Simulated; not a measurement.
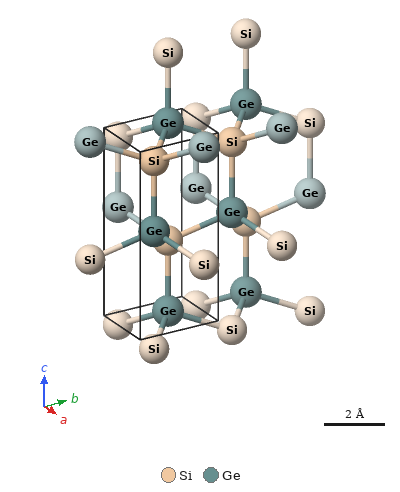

Figure 1. The structure (ball-and-stick view of the cell of the calculation, repeated 1 × 2 × 1, seen slightly off an axis; neighbours outside the cell are drawn fainter). Near neighbours in the crystal (not all of them lie inside the picture): Si has 4 Ge at 2.40 to 2.41 Å; Ge has 4 Si at 2.40 to 2.41 Å.

## Run report: GeSi (charge +0.5), single-point calculation

The run: single-point calculation of GeSi (P6₃mc, 4 atoms in the cell, total charge +0.5). Method and program: DFT r2SCAN, scalar-relativistic, plane waves, PAW, no spin polarisation.

The structure derives from a Materials Project entry. Figures and captions count atoms from 1; the log counts them from 0 in places.

## Input
```yaml
crystal:
  lattice:
    - [3.9044512986, 0.0, 0.0]
    - [-1.9522256493, 3.3813540124, 0.0]
    - [0.0, 0.0, 6.450783]
  atoms:
    - { symbol: Si, position: [0.66666667, 0.33333333, 0.874607] }
    - { symbol: Si, position: [0.33333333, 0.66666667, 0.374607] }
    - { symbol: Ge, position: [0.66666667, 0.33333333, 0.500392] }
    - { symbol: Ge, position: [0.33333333, 0.66666667, 0.000392] }
total_charge: 0.5
basis:
  ecutwfc: 500
  fft_grid_basis: typed
kpoints:
  mp_grid: { grid: [12, 12, 6] }
hamiltonian:
  xc: r2scan
scf:
  occupations: { method: gaussian, width: 0.05 }
output:
  forces: true
  stress: true
  eigenvalues: true
  bader: true
  write_density: true
  volumetric_format: npy
```

Hardware: 2 threads of Intel Xeon @ 2.50GHz (Skylake/Cascade Lake), 32 GiB of memory available, shared host.

Command:
```bash
dft run input.yaml --threads 2 --pin off --max-ram 4096MiB --backend cpu --events-out ev --progress --plain --runs-dir out
```

## What the program printed
```
Engine: dft, x86_64-unknown-linux-gnu
Pseudopotentials: kind: paw
Pseudopotential: Si, paw, valence charge 4, recommended cutoff 500 eV (meta_gga), Si.paw
Pseudopotential: Ge, paw, valence charge 14, recommended cutoff 500 eV (meta_gga), Ge.paw
Functional definition: r2SCAN
  parameter k0 = 0.174
  parameter k1 = 0.065
  parameter a1 = 4.9479
  exchange = r2scan_x(k0 = k0, k1 = k1, a1 = a1)
  correlation = r2scan_c
Crystal: 4 atoms, lattice volume = 85.165 Å³
Basis set: ecut = 500 eV, 2153 PW (Γ), exchange–correlation on 120×120×192 points (64 copies of the dense FFT grid, shifted against one another)
Bands: 22, of which v1, the nominal top of the filled ones, is band 18 counted from 1 (17 counted from 0)
Symmetry: 12 space group operations
Space group: P63mc (ITA 186), of the structure as read, at distance tolerance 4.4e-5 Å
k-points: 76 of 864 (time reversal used)
Non-local potential: Si, projectors of the file, l = 0: 2, l = 1: 2, l = 2: 2
Non-local potential: Ge, projectors of the file, l = 0: 2, l = 1: 2, l = 2: 3, l = 3: 1
PAW form: soft (Blöchl's): semilocal exchange-correlation on the pseudo side does not see the compensation charge
PAW frozen core: Si, regenerated for the run's functional (the file was generated under x = pbe(κ = 0.804, μ = 0.2195149727645171), c = pbe(β = 0.06672455060314922))
PAW frozen core: Ge, regenerated for the run's functional (the file was generated under x = pbe(κ = 0.804, μ = 0.2195149727645171), c = pbe(β = 0.06672455060314922))
PAW one-centre angular grid: Si, 302 points (default); XC on 160 Gauss nodes
PAW one-centre angular grid: Ge, 590 points (default); XC on 160 Gauss nodes
Initial density: superposition of atomic densities (neutral atoms scaled as one to the charged cell's electrons: chi_scale 0, normalization atom), corrected by the library's trained network
Initial wavefunctions: pseudopotential atomic-orbital guess
Functional: x = r2scan, c = r2scan; τ floored in thin density (d = 2e-4 eV/Å³)
SCF iter   1: F=—  HF=-9887.858048 eV  |F-HF|=—  |Δ(HF+E_count)|=         —  Δρ=4.41e-2  dr2=1.40e0  dr2_τ=1.10e-2  ethr=1.77e-3  ⟨swp⟩=6.2  Hψ=8017  notcnv=0
preconditioner: auto → LDOS  [metal: Δε(μ)=0.029 eV  Ē_g=8.647 eV  σ=0.050 eV  W_gap=0.32  n_scr=22 (ndim 8)  ℏωp=15.8 eV  f_vac=0.013  D(μ)=1.98/eV (n_scr^D=10)  β→1.0]
SCF iter   2: F=—  HF=-9887.476390 eV  |F-HF|=—  |Δ(HF+E_count)|=   3.82e-1  Δρ=2.30e-2  dr2=2.51e-1  dr2_τ=1.64e-3  ethr=1.77e-3  ⟨swp⟩=3.0  Hψ=4251  notcnv=0  defer=16
SCF iter   3: F=—  HF=-9887.220719 eV  |F-HF|=—  |Δ(HF+E_count)|=   2.56e-1  Δρ=6.00e-3  dr2=2.47e-2  dr2_τ=4.32e-4  ethr=7.07e-4  ⟨swp⟩=3.0  Hψ=3473  notcnv=0  defer=16
SCF iter   4: F=—  HF=-9887.205787 eV  |F-HF|=—  |Δ(HF+E_count)|=   1.49e-2  Δρ=1.72e-3  dr2=2.43e-3  dr2_τ=1.41e-5  ethr=6.96e-5  ⟨swp⟩=2.0  Hψ=3339  notcnv=0  defer=16
SCF iter   5: F=—  HF=-9887.205924 eV  |F-HF|=—  |Δ(HF+E_count)|=   1.37e-4  Δρ=1.35e-4  dr2=5.17e-6  dr2_τ=3.56e-7  ethr=6.84e-6  ⟨swp⟩=2.0  Hψ=3007  notcnv=0  defer=16
SCF iter   6: F=—  HF=-9887.205934 eV  |F-HF|=—  |Δ(HF+E_count)|=   9.64e-6  Δρ=2.68e-5  dr2=3.84e-7  dr2_τ=1.00e-8  ethr=1.46e-8  ⟨swp⟩=2.5  Hψ=2987  notcnv=0  defer=16
SCF iter   7: F=—  HF=-9887.205934 eV  |F-HF|=—  |Δ(HF+E_count)|=   5.03e-7  Δρ=9.65e-6  dr2=1.15e-7  dr2_τ=2.72e-9  ethr=2.82e-10  ⟨swp⟩=7.5  Hψ=8653  notcnv=0
SCF iter   8: F=-9887.205934 eV  HF=-9887.205934 eV  |F-HF|=1.13e-10  |Δ(HF+E_count)|=   3.62e-8  Δρ=1.12e-6  dr2=1.35e-9  dr2_τ=3.97e-11  ethr=2.82e-10  ⟨swp⟩=4.2  Hψ=5886  notcnv=0
SCF 1 converged in 8 iterations: F = -9887.205934 eV  dr2 = 1.35e-9
  greatest PAW one-centre occupation: 0.998 electrons in one spin orbital (limit 2), on the Ge atom at site 3 (counted from 0), in its partial waves of l = 2
```

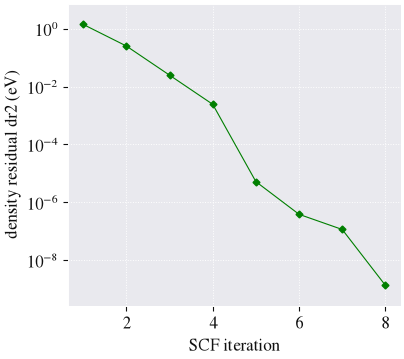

Figure 2. Convergence of the self-consistent field: density residual dr2 against the SCF iteration. The residual falls at every step.

```
SCF converged after 8 iterations
Free energy (F): -9887.205934 eV
Harris-Foulkes:  -9887.205934 eV  (|F-HF|=1.13e-10)
Internal energy: -9887.203478 eV  (E = F + TS)
E sigma→0 (E₀):  -9887.204706 eV
Entropy (-TS):   -0.002456 eV (-0.614 meV/atom)
Fermi energy:    6.391700 eV
--- Per-component energies (eV) ---
  E_band       = -328.617578
  E_kinetic    = 296.067184
  E_local      = -5300.782704  (includes V_loc(G=0)·N_el)
  E_nonlocal   = 888.531161
  E_hartree    = 2330.677389
  E_xc         = -236.137055
  E_vxc        = -228.230729  (∫ρ·V_xc dr)
  E_paw        = -5107.166447  (= ΣΔE_a)
  E_vpaw       = -656.760178  (= ΣTr[D̂ρ^β])
  E_aug_tail   = 0.000038  (compensation charges beyond the density's cutoff)
  E_vtau       = 11.203929  (kinetic-family band-sum trace: ∫τ·v_τ [+ j·A + Jᵃ·Aᵃ] dr)
  E_ewald      = -2756.068646
  E_core_change = -2.324397  (= ΣΔE_core)
  E_smearing   = -0.002456  (= −TS)
  E_closure    = 0.000000  (closes the sum)
  E_deformation_potential = 6.717166  (in the stress; not in F)
  Σ components = -9887.205934   (vs F -9887.205934, Δ=0.00e0)
--- Forces (eV/Å), atoms counted from 1 ---
  atom   1  Si    -0.00000000    -0.00000000    -0.20138097
  atom   2  Si     0.00000000     0.00000000    -0.20138097
  atom   3  Ge     0.00000000    -0.00000000     0.20137972
  atom   4  Ge     0.00000000     0.00000000     0.20137972
  max |Σ_I F_I| component: 2.50e-6 eV/Å
--- Stress (GPa, compression-positive) ---
        1.879802       0.000000       0.000000
        0.000000       1.879802       0.000000
        0.000000       0.000000       1.744945
  P = ⅓ Tr σ = 1.8348 GPa (18.348 kbar)
--- Band table (eV; the first three rows and the last of 76) ---
  k-point 0: bands = ["-17.7026", "-17.7026", "-17.7002", "-17.7002", "-17.6972", "-17.6971", "-17.6684", "-17.6684", "-17.6635", "-17.6635", "-5.6045", "-3.3797", "-0.1226", "5.9009", "5.9009", "7.2498", "7.5320", "7.5320", "8.3740", "9.5024", "9.8672", "9.8672"]
  k-point 1: bands = ["-17.7025", "-17.7025", "-17.7004", "-17.7004", "-17.6972", "-17.6971", "-17.6681", "-17.6681", "-17.6638", "-17.6638", "-5.5139", "-3.6722", "0.3502", "5.9765", "5.9765", "6.1821", "7.3546", "7.3546", "8.4661", "10.0397", "10.0397", "10.2116"]
  k-point 2: bands = ["-17.7021", "-17.7021", "-17.7009", "-17.7009", "-17.6971", "-17.6971", "-17.6671", "-17.6671", "-17.6646", "-17.6646", "-5.2456", "-4.2522", "1.4667", "4.5206", "6.1971", "6.1971", "6.9609", "6.9609", "8.7380", "9.7165", "10.4482", "10.4482"]
  k-point 75: bands = ["-17.7037", "-17.7037", "-17.6956", "-17.6956", "-17.6889", "-17.6889", "-17.6666", "-17.6666", "-17.6659", "-17.6659", "-2.2569", "-2.2569", "-0.5010", "-0.5010", "2.9560", "2.9560", "5.3683", "5.3683", "9.3224", "9.3224", "11.7909", "11.7909"]
--- Bader charges: 4 sites ---
  site symbol  charge [e]  shift [e]
     0     Si      0.4590     0.0009
     1     Si      0.4590     0.0009
     2     Ge     -0.2090     0.0009
     3     Ge     -0.2090     0.0009
  estimated error of the sums over rays = 6.0e-4 e
```

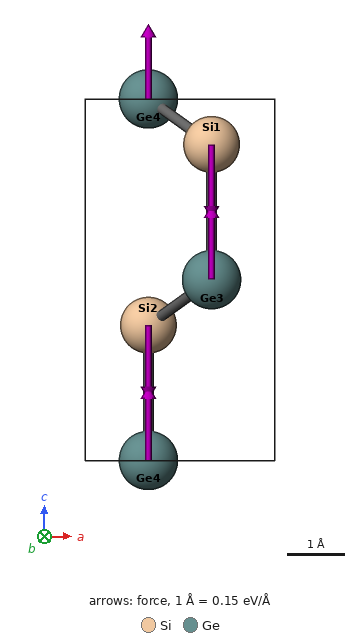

Figure 3. Forces on the atoms as pink arrows (ball-and-stick view of the cell of the calculation, along the b axis; atoms are numbered from 1 in the order of the input). The largest act on Si1, Si2 (0.20 eV/Å); Ge3, Ge4 (0.20 eV/Å). The geometry is not a stationary point of this energy.

## Results in brief

- outcome: converged
- space group (tolerance 0.01 Å): P6₃mc (186)
- electrons treated: 35.500
- free energy: −9887.2059 eV
- Fermi energy: 6.392 eV
- gap on the k-point mesh: none (metallic)
- pressure: 1.83 GPa
- largest force (length of the vector): 0.201 eV/Å
- wall time: 45 s (CPU time 89 s)
- peak memory: 0.61 GiB
